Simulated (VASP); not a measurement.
# A VASP study of C (Diamond) (r2SCAN): structure first, properties next

How well does r2SCAN reproduce what experiment finds for C (Diamond)? The cell is relaxed first, and properties follow on it. The steps: relaxing cell and atoms (r2SCAN), single point with fields (r2SCAN), bands along the symmetry lines (r2SCAN), density of states (r2SCAN), vibrations at Γ (r2SCAN), elastic constants (r2SCAN), optical spectrum (r2SCAN), band structure (HSE06) and bands along the symmetry lines (TB-mBJ). The start is a cell from a database of measured crystal structures.

Main program and level: VASP 6.6.1; r2SCAN; plane waves and PAW (C), in the first sound run; inputs show where later runs differ.

Experimental background.

“Electron density and thermal motion of diamond at elevated temperatures” (2023, pmc:9813686) reports for C, diamond, by synchrotron powder X-ray diffraction (commercial powder sealed under argon, after heating to 1000 K and fast cooling, 300 K): lattice constant a (cubic a, 300K data set after heating to 1000 K) 3.56718 ± 3e-06 Å [Measured after heating to 1000 K and fast cooling; wavelength calibrated on LaB6, its …].

For C, diamond cubic (homoepitaxial MPCVD diamond grown without added nitrogen gas, 300 K), “A Diamond Temperature Sensor Based on the Energy Level Shift of Nitrogen-Vacancy Color Centers” (2019, pmc:6915693) gives, by confocal micro-Raman, 532 nm: Raman mode (first-order Raman line of diamond (zone-centre optical phonon)) 1332.6 cm⁻¹ [epitaxial CVD layer on HPHT type Ib diamond substrate; measurement temperature not stated …].

For C, diamond (literature value), “Equation of state of cubic boron nitride at high pressures and temperatures” (2007, arxiv:cond-mat/0702656) quotes earlier work: bulk modulus (B0 from Brillouin scattering) 444.8 ± 0.8 GPa [literature value, listed under carbon-12 diamond].

Report form: the programs' logs are mostly left out.

**1. The starting structure**

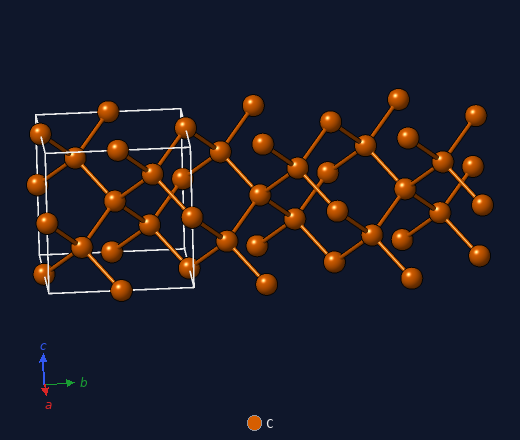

Start, viewed slightly off an axis; carbon orange. 1×3×1 cells are drawn. This picture shows the conventional cell, with its axes. Some periodic images of atoms are drawn too.

Structure file:

```xyz
2
Lattice="0.0000 1.7834 1.7834 1.7834 0.0000 1.7834 1.7834 1.7834 0.0000" Properties=species:S:1:pos:R:3 pbc="T T T"
C     0.0000    0.0000    0.0000
C     0.8917    0.8917    0.8917
```

**2. Relaxing cell and atoms (r2SCAN)**

Properties are meant for the cell that this level of theory prefers, so cell and atoms are relaxed first (ISIF = 3) until forces and stress are small; EDIFFG sets the threshold. r2SCAN adds the kinetic-energy density, costs more than a GGA and is run with LASPH.

File INCAR:

```
SYSTEM = C
PREC = Accurate
ENCUT = 520
EDIFF = 1E-06
NELM = 100
ISMEAR = 0
SIGMA = 0.05
LREAL = .FALSE.
ALGO = Normal
METAGGA = R2SCAN
LASPH = .TRUE.
NBANDS = 10
LORBIT = 11
LWAVE = .FALSE.
LCHARG = .FALSE.
KPAR = 2
IBRION = 2
NSW = 60
ISIF = 3
EDIFFG = -0.01
```

File POSCAR:

```
C
1.0
    0.0000000000      1.7833700000      1.7833700000
    1.7833700000      0.0000000000      1.7833700000
    1.7833700000      1.7833700000      0.0000000000
C
2
Direct
    0.0000000000      0.0000000000      0.0000000000
    0.2500000000      0.2500000000      0.2500000000
```

File KPOINTS:

```
Automatic mesh
0
Gamma
9 9 9
0 0 0
```

PAW data sets: C (PBE family, release 64).

Started as:

```sh
$ mpirun -np 2 vasp_std
```

The job ended after 17 s (2 MPI ranks of Intel Xeon Platinum 8259CL at 2.50GHz (Skylake/Cascade Lake), shared host; peak memory 0.23 GiB).

The gap is read on the k-mesh alone, so it is an upper bound where the band edges lie off the mesh. The PAW data sets were made with PBE, which is usual practice but a small mismatch for other functionals. The run keeps the 48 symmetry operations of its start, so it cannot find a distortion of lower symmetry.

The steps of the relaxation:

```
step  energy less that of the first step (eV)  largest force (eV/Å)  pressure (GPa)  volume (Å³)
   1                                   0.0000                0.0000           -1.28        11.34
   2                                   0.0001                0.0000            1.63        11.27
   3                                  -0.0001                0.0000            0.02        11.31
```

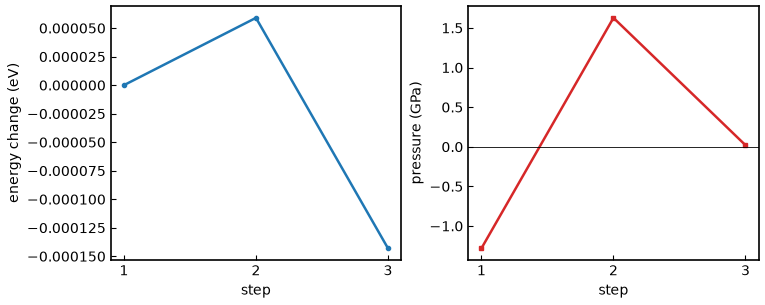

Energy and pressure along the relaxation.

```
conventional cell, symmetrised  before  after  change
                         a (Å)   3.567  3.563  -0.1 %
                         b (Å)   3.567  3.563  -0.1 %
                         c (Å)   3.567  3.563  -0.1 %
              volume (Å³/atom)    5.67   5.65  -0.3 %
```

Final coordinates:

```cif
data_structure
_symmetry_space_group_name_H-M 'P 1'
_symmetry_Int_Tables_number 1
_cell_length_a 2.5195
_cell_length_b 2.5195
_cell_length_c 2.5195
_cell_angle_alpha 60.000
_cell_angle_beta 60.000
_cell_angle_gamma 60.000
_cell_volume 11.31
loop_
_atom_site_label
_atom_site_type_symbol
_atom_site_fract_x
_atom_site_fract_y
_atom_site_fract_z
_atom_site_occupancy
C1 C 0.00000 0.00000 0.00000 1
C2 C 0.25000 0.25000 0.25000 1
```

This step gave:

| Item | Value |
| --- | --- |
| electrons | 8 |
| bands | 10 |
| irreducible k-points | 35 |
| symmetry operations | 48 |
| free energy (TOTEN) | -19.66 eV |
| Fermi energy | 10.08 eV |
| pressure | 0.02030 GPa |
| metallic | no |
| valence top at k | 0, 0, 0 |
| conduction bottom at k | 0.3333, 0.3333, 0 |
| least direct gap at k | 0, 0, 0 |
| SCF cycles over all ionic steps | 18 |
| gap on the k-mesh | 4.349 eV |
| least direct gap on the k-mesh | 5.844 eV |

It ends with forces that vanish by symmetry and a pressure of 0.02 GPa. The volume lies -0.3 % from that of the database's start, which holds the thermal and zero-point expansion of its experiment.

**3. Single point with fields (r2SCAN)**

The relaxed cell gets a fresh self-consistent run, on a basis set for its own volume, to fix the density and to check the remaining stress.

INCAR, as its differences from that of step 2:

```diff
@@ -14,7 +14,5 @@
 LWAVE = .FALSE.
-LCHARG = .FALSE.
-KPAR = 2
-IBRION = 2
-NSW = 60
-ISIF = 3
-EDIFFG = -0.01
+LCHARG = .TRUE.
+ISIF = 2
+LELF = .TRUE.
+LVHAR = .TRUE.
```

File POSCAR:

```
C
1.0
    0.0000000000      1.7815621285      1.7815621285
    1.7815621285      0.0000000000      1.7815621285
    1.7815621285      1.7815621285      0.0000000000
C
2
Direct
    0.0000000000      0.0000000000      0.0000000000
    0.2500000000      0.2500000000      0.2500000000
```

KPOINTS is that of step 2.

Started as:

```sh
$ mpirun -np 2 vasp_std
```

It took 9.4 s on 2 MPI ranks; peak memory 0.21 GiB.

This step gave:

| Quantity | Value |
| --- | --- |
| SCF cycles | 10 |
| pressure | 0.08071 GPa |
| gap on the k-mesh | 4.350 eV |

Valence electrons inside each PAW sphere by angular momentum. Sphere charges, by row:

```
atom  s (e)  p (e)  d (e)  tot (e)
  C1  0.846  1.741      0    2.587
  C2  0.846  1.741      0    2.587
```

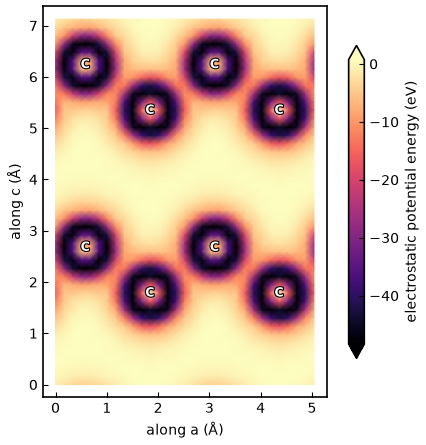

Electrostatic potential energy in the ac plane of a cell with a along [110], b along [-110] and c along [001] of the cube at fractional y = 0.000, with atoms of C within 0.2 Å of it. With pseudopotentials it is smooth inside the atoms' cores, unlike the true potential. The map starts off the cell's origin, so that atoms lie inside it.

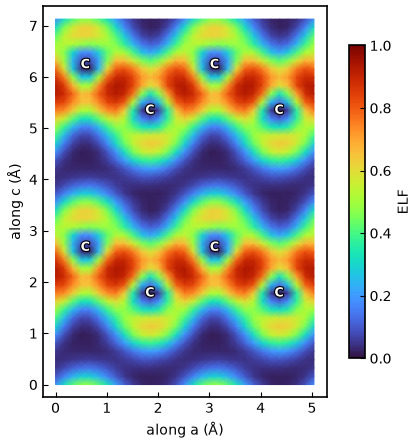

ELF in the ac plane of a cell with a along [110], b along [-110] and c along [001] of the cube at fractional y = 0.000, with atoms of C within 0.2 Å of it. It is the smooth field of the valence electrons, not physical close to the nuclei. The map starts off the cell's origin, so that atoms lie inside it.

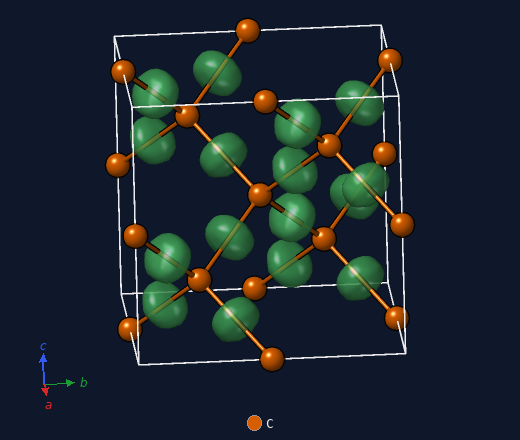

Surface of ELF = 0.85.

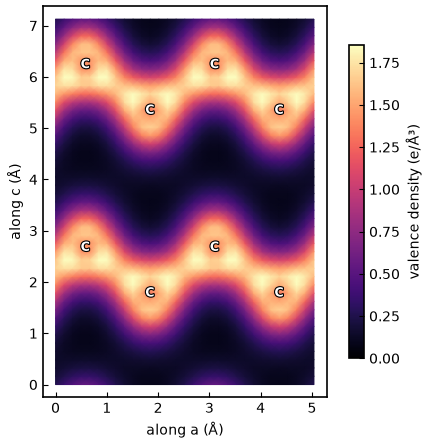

Valence density in the ac plane of a cell with a along [110], b along [-110] and c along [001] of the cube at fractional y = 0.000, with atoms of C within 0.2 Å of it. It is the smooth field of the valence electrons, not physical close to the nuclei. The map starts off the cell's origin, so that atoms lie inside it.

In this run the pressure is 0.08 GPa, small enough to go on.

**4. Bands along the symmetry lines (r2SCAN)**

The mesh alone shows little of the dispersion and can miss band extrema, so KPOINTS_OPT adds a path through the symmetry points after the self-consistent cycle.

File INCAR:

```
SYSTEM = C
PREC = Accurate
ENCUT = 520
EDIFF = 1E-06
NELM = 100
ISMEAR = 0
SIGMA = 0.05
LREAL = .FALSE.
ALGO = Normal
METAGGA = R2SCAN
LASPH = .TRUE.
NBANDS = 16
LORBIT = 11
LWAVE = .FALSE.
LCHARG = .FALSE.
KPAR = 2
```

POSCAR is that of step 3.

KPOINTS is that of step 3.

File KPOINTS_OPT:

```
Line mode
16
Line-mode
Reciprocal
  0.00000000   0.00000000   0.00000000 GAMMA
  0.50000000   0.00000000   0.50000000 X

  0.50000000   0.00000000   0.50000000 X
  0.50000000   0.25000000   0.75000000 W

  0.50000000   0.25000000   0.75000000 W
  0.37500000   0.37500000   0.75000000 K

  0.37500000   0.37500000   0.75000000 K
  0.00000000   0.00000000   0.00000000 GAMMA

  0.00000000   0.00000000   0.00000000 GAMMA
  0.50000000   0.50000000   0.50000000 L

  0.50000000   0.50000000   0.50000000 L
  0.62500000   0.25000000   0.62500000 U

  0.62500000   0.25000000   0.62500000 U
  0.50000000   0.25000000   0.75000000 W

  0.50000000   0.25000000   0.75000000 W
  0.50000000   0.50000000   0.50000000 L

  0.50000000   0.50000000   0.50000000 L
  0.37500000   0.37500000   0.75000000 K

  0.62500000   0.25000000   0.62500000 U
  0.50000000   0.00000000   0.50000000 X
```

Started as:

```sh
$ mpirun -np 2 vasp_std
```

Elapsed: 37 s, on 2 MPI ranks; peak memory 0.25 GiB; 64 s of CPU time.

This step gave:

```
bands                             : 16
Fermi energy                      : 10.05 eV
pressure                          : 0.06217 GPa
least gap on mesh and path        : 4.327 eV
least direct gap on mesh and path : 5.844 eV
conduction bottom at k            : 0.3667, 0, 0.3667
```

Electronic bands along the path, in eV, zero at the valence-band top; v1 is the highest filled band, c1 the lowest empty one:

```
    point      v3     v2     v1     c1     c2     c3
        Γ    0.00   0.00   0.00   5.84   5.84   5.84
        X  -13.61  -6.68  -6.68   5.00   5.00  17.92
        W  -12.83  -8.74  -8.74  11.27  11.27  12.95
        K  -12.51  -9.77  -5.69   5.97  11.34  15.25
        Γ    0.00   0.00   0.00   5.84   5.84   5.84
        L  -14.08  -2.99  -2.99   8.89   8.89   9.17
        U  -12.51  -9.77  -5.69   5.97  11.34  15.25
        W  -12.83  -8.74  -8.74  11.27  11.27  12.95
        L  -14.08  -2.99  -2.99   8.89   8.89   9.17
        K  -12.51  -9.77  -5.69   5.97  11.34  15.25
jump to U  -12.51  -9.77  -5.69   5.97  11.34  15.25
        X  -13.61  -6.68  -6.68   5.00   5.00  17.92
```

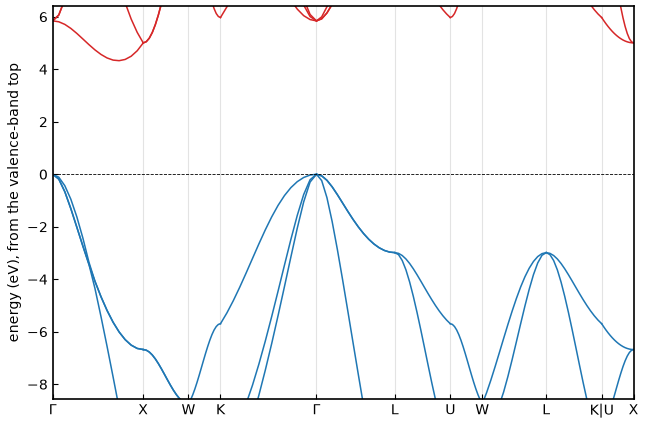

Electronic bands along the path; lines of filled and empty bands in two colours.

The path lowers the gap by 0.02 eV against the mesh alone, so a band edge lies off the mesh.

On this path the gap is indirect, 4.33 eV, with the valence top at Γ and the conduction bottom between Γ and X. The least direct gap is 5.84 eV.

**5. Density of states (r2SCAN)**

A density of states needs more k-points than a total energy; ISMEAR = -5 takes tetrahedra, and LORBIT projects the states on the PAW spheres. The mesh is finer than in the run before.

INCAR, as its differences from that of step 4:

```diff
@@ -5,3 +5,3 @@
 NELM = 100
-ISMEAR = 0
+ISMEAR = -5
 SIGMA = 0.05
@@ -16 +16,2 @@
 KPAR = 2
+NEDOS = 2001
```

POSCAR is that of step 4.

File KPOINTS:

```
Automatic mesh
0
Gamma
14 14 14
0 0 0
```

Started as:

```sh
$ mpirun -np 2 vasp_std
```

Wall time 34 s (2 MPI ranks); peak memory 0.24 GiB.

Numbers from this step:

| Property | Result |
| --- | --- |
| irreducible k-points | 104 |
| Fermi energy | 9.780 eV |
| pressure | 0.06858 GPa |
| conduction bottom at k | 0.3571, 0.3571, 0 |
| gap on the k-mesh | 4.327 eV |

The density of states has structure finer than the step of the table below, so its rows give means over 2 eV, whole bins alone (the curve runs from -12.0 to 12.2 eV). Peaks (eV: height): total -6.5: 0.775, 8.6: 1.21, 9.4: 0.990, 10.4: 0.987; C p -6.5: 0.456, 8.6: 0.494, 9.4: 0.413, 10.4: 0.410; C s 8.7: 0.111, 9.5: 0.146, 10.3: 0.124.

States under -12.0 eV and over 12.2 eV are left out. The density of states by energy, zero at the valence-band top; means over each step; values in states/eV/cell:

```
energy (eV)   total      C p      C s
        -10   0.308    0.126   0.0678
         -8   0.532    0.274   0.0562
         -6   0.719    0.432   0.0375
         -4   0.642    0.424   0.0187
         -2   0.278    0.194  0.00590
          0  0.0362   0.0264   4.3e-4
          2       0        0        0
          4  0.0255  0.00590  0.00492
          6   0.377    0.121   0.0524
          8   0.785    0.306   0.0801
         10   0.851    0.354    0.115
```

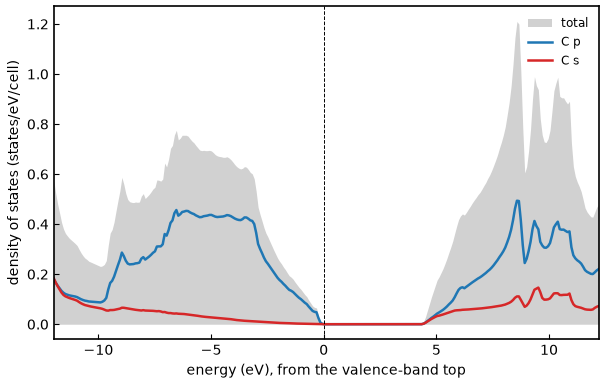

Density of states against energy.

The gap on this mesh is 4.33 eV. In the top eV of the valence band the largest shares in the PAW spheres are C p 73 %; in the lowest eV of the conduction band, C p 24 % and C s 19 %. The rest lies in smaller channels or between the spheres.

**6. Vibrations at Γ (r2SCAN)**

Zone-centre modes test whether the atoms sit at a minimum within this cell. IBRION = 6 takes the force constants from differences of forces between displaced cells, so the forces must be tight.

File INCAR:

```
SYSTEM = C
PREC = Accurate
ENCUT = 520
EDIFF = 1E-08
NELM = 100
ISMEAR = 0
SIGMA = 0.05
LREAL = .FALSE.
ALGO = Normal
METAGGA = R2SCAN
LASPH = .TRUE.
NBANDS = 10
LORBIT = 11
LWAVE = .FALSE.
LCHARG = .FALSE.
KPAR = 2
IBRION = 6
NFREE = 2
POTIM = 0.015
ISIF = 2
NSW = 1
```

POSCAR is that of step 5.

File KPOINTS:

```
Automatic mesh
0
Gamma
9 9 9
0 0 0
```

Started as:

```sh
$ mpirun -np 2 vasp_std
```

The job ended after 47 s (2 MPI ranks; peak memory 0.26 GiB).

The last energy, forces, stress and levels in OUTCAR belong to the last displaced cell, not to the cell of POSCAR.

Numbers from this step:

```yaml
bands: 10
irreducible_k_points: 35
pressure_of_the_cell: 0.03409 GPa
largest_force_of_the_cell: 0 eV/Å
```

Transverse limit, no LO-TO splitting. Modes at Γ:

```
mode  frequency (cm⁻¹)  symmetry
   1               0.0  acoustic
   2               0.0  acoustic
   3               0.0  acoustic
   4            1323.3       T2g
   5            1323.3       T2g
   6            1323.3       T2g
```

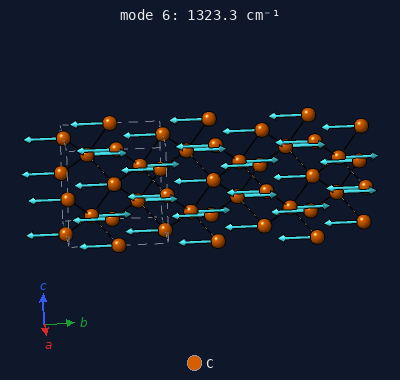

Displacement patterns of mode 6 at Γ; arrows are exaggerated. 1×3×1 conventional cells are drawn. Some periodic images of atoms are drawn too.

The three acoustic modes come out at zero, and all others are real. By the characters of their eigenvectors the optical modes sort into (cm⁻¹) Raman active: T2g 1323. With a centre of inversion no mode is active in both.

**7. Elastic constants (r2SCAN)**

IBRION = 6 with ISIF = 3 strains the cell both ways at fixed fractional positions, and adds the ions' share afterwards from the force constants. Stress converges slowly with the basis, so the cutoff is raised.

INCAR, as its differences from that of step 6:

```diff
@@ -2,4 +2,4 @@
 PREC = Accurate
-ENCUT = 520
-EDIFF = 1E-08
+ENCUT = 560
+EDIFF = 1E-07
 NELM = 100
@@ -19,3 +19,3 @@
 POTIM = 0.015
-ISIF = 2
+ISIF = 3
 NSW = 1
```

POSCAR is that of step 6.

KPOINTS is that of step 6.

Started as:

```sh
$ mpirun -np 2 vasp_std
```

It took 5 min on 2 MPI ranks; peak memory 0.32 GiB; 8.9 min of CPU time.

This step gave:

| Item | Value |
| --- | --- |
| pressure of the cell | -0.3944 GPa |
| mechanically stable | yes |
| bulk modulus (Voigt) | 446.5 GPa |
| shear modulus (Voigt) | 548.1 GPa |
| bulk modulus (Hill) | 446.5 GPa |
| shear modulus (Hill) | 546.1 GPa |
| Young's modulus | 1164 GPa |
| Poisson's ratio | 0.06560 |

Elastic constants with relaxed ions, Voigt order xx yy zz yz xz xy (GPa):

```
1103  118  118    0    0    0
 118 1103  118    0    0    0
 118  118 1103    0    0    0
   0    0    0  585    0    0
   0    0    0    0  585    0
   0    0    0    0    0  585
```

Elastic constants with clamped ions, Voigt order xx yy zz yz xz xy (GPa):

```
1103  118  118    0    0    0
 118 1103  118    0    0    0
 118  118 1103    0    0    0
   0    0    0  587    0    0
   0    0    0    0  587    0
   0    0    0    0    0  587
```

B/G is 0.82, which by Pugh's rule of thumb (1.75) points to a brittle solid. The Zener ratio 2C44/(C11 - C12) is 1.19, where 1 means isotropic. With the density of 3.53 g/cm³ the Hill moduli give sound speeds of 18.25 km/s (longitudinal) and 12.44 km/s (transverse), and from their mean a Debye temperature of 2266 K.

**8. Optical spectrum (r2SCAN)**

LOPTICS sums transitions from filled to empty bands. The mesh is finer than in the run before. NBANDS is raised for it.

File INCAR:

```
SYSTEM = C
PREC = Accurate
ENCUT = 520
EDIFF = 1E-06
NELM = 100
ISMEAR = 0
SIGMA = 0.05
LREAL = .FALSE.
ALGO = Normal
METAGGA = R2SCAN
LASPH = .TRUE.
NBANDS = 20
LORBIT = 11
LWAVE = .FALSE.
LCHARG = .FALSE.
KPAR = 2
LOPTICS = .TRUE.
NEDOS = 1500
CSHIFT = 0.1
```

POSCAR is that of step 7.

File KPOINTS:

```
Automatic mesh
0
Gamma
14 14 14
0 0 0
```

Started as:

```sh
$ mpirun -np 2 vasp_std
```

Wall time 45 s (2 MPI ranks); peak memory 0.27 GiB.

These are independent-particle spectra without excitons or local fields, and fine structure depends on the mesh and on CSHIFT.

This step gave:

```
SCF cycles           : 11
bands                : 20
irreducible k-points : 104
Fermi energy         : 9.971 eV
pressure             : 0.03142 GPa
```

The imaginary dielectric function, xx has structure finer than the step of the table below, so its rows give means over 2 eV, whole bins alone (the curve runs from 0 to 25.0 eV). Peaks (eV: height): 7.5: 4.91, 8.4: 6.56, 11.6: 25.8, 12.7: 22.3, 15.3: 7.30.

The imaginary dielectric function, xx by photon energy; means over each step:

```
photon energy (eV)  imaginary dielectric function, xx
                 2                             0.0178
                 4                             0.0541
                 6                               1.12
                 8                               3.60
                10                               6.23
                12                               16.1
                14                               5.21
                16                               4.67
                18                               2.11
                20                               1.37
                22                               1.08
```

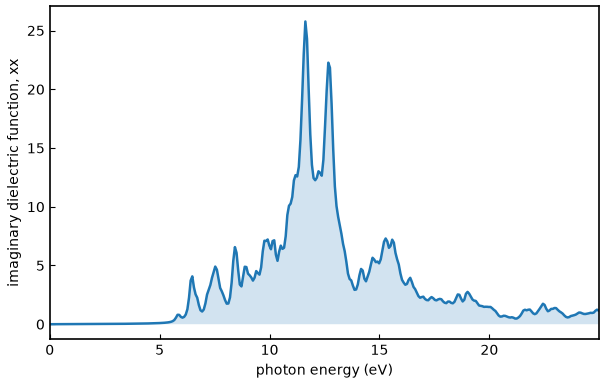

Imaginary dielectric function, xx, plotted against photon energy.

Table of real dielectric function, xx by photon energy:

```
photon energy (eV)  real dielectric function, xx
               0.0                          5.72
               2.5                          5.98
               5.0                          7.19
               7.5                          8.62
              10.0                          8.74
              12.5                          4.07
              15.0                        -0.921
              17.5                         -2.34
              20.0                         -1.82
              22.5                        -0.767
```

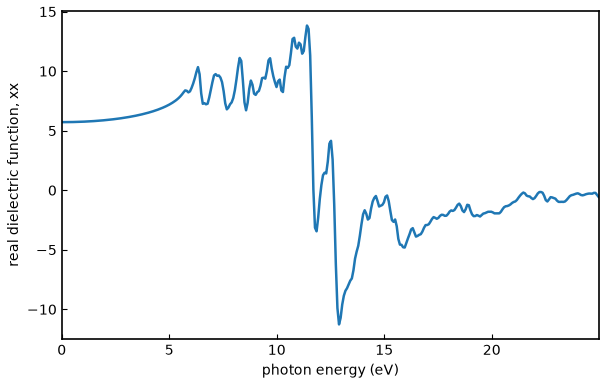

Real dielectric function, xx, plotted against photon energy.

The mean of ε2 over directions passes 5 % of its top at 6.34 eV, against a least direct gap of 5.84 eV on this mesh, so the first direct transitions are weak, forbidden or few. The indirect gap (4.33 eV in the band run) doesn't show, since phonons are left out.

**9. Starting orbitals for the hybrid**

A hybrid converges badly from random orbitals, so a cheap semilocal run writes a WAVECAR on the same mesh first.

File INCAR:

```
SYSTEM = C
PREC = Accurate
ENCUT = 520
EDIFF = 1E-05
NELM = 100
ISMEAR = 0
SIGMA = 0.05
LREAL = .FALSE.
ALGO = Normal
METAGGA = R2SCAN
LASPH = .TRUE.
NBANDS = 10
LORBIT = 11
LWAVE = .TRUE.
LCHARG = .FALSE.
KPAR = 2
```

POSCAR is that of step 8.

File KPOINTS:

```
Automatic mesh
0
Gamma
7 7 7
0 0 0
```

Started as:

```sh
$ mpirun -np 2 vasp_std
```

Run time: 7 s. Hardware: 2 MPI ranks; peak memory 0.22 GiB.

A gap read on the k-mesh alone can miss the band edges.

Numbers from this step:

- SCF cycles: 10
- bands: 10
- irreducible k-points: 20
- free energy (TOTEN): -19.65 eV
- Fermi energy: 10.10 eV
- pressure: 0.09428 GPa
- conduction bottom at k: 0.4286, 0.4286, 0
- gap on the k-mesh: 4.475 eV

(Continued in part 2 of 2.)

[Lines on the potential files, build, host, timing and source positions are cut from VASP's logs without a mark.]

[Logs are printed without paths, hosts, clocks, repeated set-up lines and the standing remarks that a program may print on its own settings, such as how far it seeks lower states.]

[Hosts, paths, dates, database ids (printed as entryN), source tags and the programs' standing remarks are cut or masked in the printed files.]

[A measured line is paired with the nearest computed mode of its activity, which favours agreement.]

[In band tables of VASP the shares of atoms and orbitals are scaled to a sum of 1 inside the atoms' spheres.]
